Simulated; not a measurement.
# Single-point calculation, with input and output: C2H5Cl2Ga

The run: single-point calculation of C2H5Cl2Ga. Method and program: RKS rPW86-PBE-rvv10/def2-TZVPD.

Some settings of this run were made unusual or wrong on purpose. The geometry comes from this level: PBE0-D4/def2-TZVP. Figures and captions count atoms from 1; the log counts them from 0 in places.

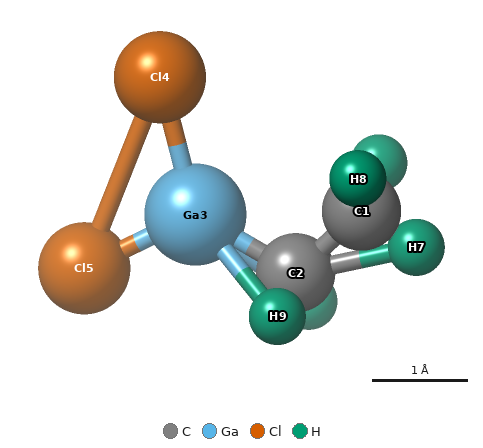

The structure (ball-and-stick view, seen at a tilt; atoms are numbered from 1 in the order of the input). Sticks mark near contacts. Bond lengths as drawn: Cl–Cl 2.23 Å, Cl–Ga 1.33 to 1.51 Å, C–C 1.01 Å, C–Ga 1.24 Å, C–H 0.61 to 1.32 Å and Ga–H 1.48 to 1.60 Å.

Input:
```yaml
crystal:
  periodic: [false, false, false]
  atoms:
    - {symbol: C, position_ang: [0.128430, -0.820401, 0.390037]}
    - {symbol: C, position_ang: [0.402710, 0.140529, 0.241108]}
    - {symbol: Ga, position_ang: [-0.353556, 0.643417, -0.598746]}
    - {symbol: Cl, position_ang: [-1.479740, 0.039085, -1.410622]}
    - {symbol: Cl, position_ang: [-0.188719, 1.843891, -1.155833]}
    - {symbol: H, position_ang: [-0.562831, -0.848971, 0.725515]}
    - {symbol: H, position_ang: [0.467011, -0.941787, 0.990620]}
    - {symbol: H, position_ang: [0.166851, -1.333864, -0.102297]}
    - {symbol: H, position_ang: [0.948041, 0.273558, 0.004712]}
    - {symbol: H, position_ang: [0.278457, 0.643494, 0.872092]}
basis:
  gaussian: {orbitals: def2-TZVPD}
hamiltonian: {xc: {name: rPW86-PBE}, dispersion: rvv10}
output: {forces: true}
```

Hardware: 4 threads of Arm Neoverse V1, 23 GiB of memory available, shared host.

Launched with:
```bash
dft run in.yaml --threads 4 --pin off --events-out ev --progress --plain --max-ram 10444MiB
```

Log:
```
Functional definition: rPW86-PBE+rVV10
  name "rPW86-PBE+rVV10"
  cite "Murray, Lee & Langreth, J. Chem. Theory Comput. 5, 2754 (2009) doi:10.1021/ct900365q"
  cite "Perdew, Burke & Ernzerhof, Phys. Rev. Lett. 77, 3865 (1996) doi:10.1103/PhysRevLett.77.3865"
  cite "Vydrov & Van Voorhis, J. Chem. Phys. 133, 244103 (2010) doi:10.1063/1.3521275"
  cite "Sabatini, Gorni & de Gironcoli, Phys. Rev. B 87, 041108(R) (2013) doi:10.1103/PhysRevB.87.041108"
  parent "pbe"
  exchange = rpw86_x
  correlation = pbe_c + rvv10(6.3, 0.0093)
1539 factors; their error is unknown
mean field evaluation 1: about -79484.2127 eV, gradient 1.7e2 eV
mean field evaluation 2: about -79236.5972 eV, gradient 3.1e2 eV
mean field evaluation 4: about -79525.6596 eV, gradient 7.5e1 eV
mean field evaluation 8: about -79530.4994 eV, gradient 3.1e-1 eV
mean field evaluation 16: about -79530.4620 eV, gradient 2.9e-3 eV
mean field -79530.46199784 eV, -2922.6905707373 hartree, gradient 2.0e-5 eV, S^2 0.000000; 0 other end points of the search recorded, 0 dependent functions left out
the calculation of the forces begins
reference -79530.46213501 eV, -2922.6905757782 hartree; 41, 41 occupied and 224, 224 virtual orbitals, 1539 factors
Total energy: -79530.46213501 eV, -2922.6905757782 hartree
Atom 0 at     0.128430    -0.820401     0.390037 Å, force   -12.099942   -20.885024    -3.028364 eV/Å
Atom 1 at     0.402710     0.140529     0.241108 Å, force   -12.131183     2.224613    48.540484 eV/Å
Atom 2 at    -0.353556     0.643417    -0.598746 Å, force   -21.317549   -35.992496    13.804532 eV/Å
Atom 3 at    -1.479740     0.039085    -1.410622 Å, force   -40.651397   -25.037407   -26.786184 eV/Å
Atom 4 at    -0.188719     1.843891    -1.155833 Å, force    15.731248    97.489488   -42.121178 eV/Å
Atom 5 at    -0.562831    -0.848971     0.725515 Å, force   -27.022704    -3.247850    11.282042 eV/Å
Atom 6 at     0.467011    -0.941787     0.990620 Å, force    22.696463   -13.369648    38.444636 eV/Å
Atom 7 at     0.166851    -1.333864    -0.102297 Å, force     2.453323   -30.638793   -28.648802 eV/Å
Atom 8 at     0.948041     0.273558     0.004712 Å, force    73.438434    16.931792   -28.662350 eV/Å
Atom 9 at     0.278457     0.643494     0.872092 Å, force    -1.096693    12.525325    17.175185 eV/Å
Dipole moment:     0.232301    -0.257343     0.452254 e Å
```

Outcome:

- outcome: converged
- total energy: −79530.4621 eV
- SCF solution under orbital rotations: stable
- largest force (length of the vector): 107.359 eV/Å
- dipole moment: 2.74 D
- wall time: 17 s (CPU time 65 s)
- peak memory: 0.47 GiB

What went wrong:

The input was spoiled on purpose: squeeze. The run converged all the same; its numbers are those of the faulty input and shouldn't be used.
